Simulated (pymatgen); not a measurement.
# Reading strain from powder lines: Sc₃InC

Sc₃InC in the cubic space group Pm3̄m, with a = 4.551 Å (computed by DFT). Kinematic patterns for Cu Kα radiation (1.5418 Å), computed for this cell and for copies with all axes scaled by −2.0 % and +1.0 %.

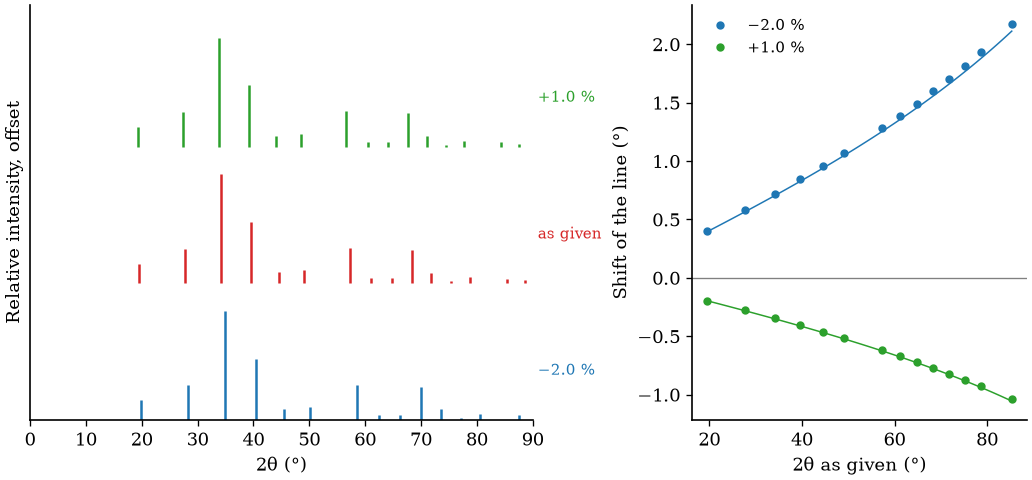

When every axis shrinks by 2.0 %, (100) at 19.51° moves by 0.40° and (400) at 85.32° by 2.17°. Differentiating Bragg's law gives Δ(2θ) = −2 tan θ · Δd/d (the curves on the right), so the same strain shifts lines at high angles most. That's why lattice constants are best taken from them. The run says nothing on whether this crystal structure is the stable one.

Wall times of the underlying runs (pymatgen, X-ray powder pattern, Sc3InC): 3 runs, 2 s each, on 1 thread of Arm Neoverse N1, shared host.
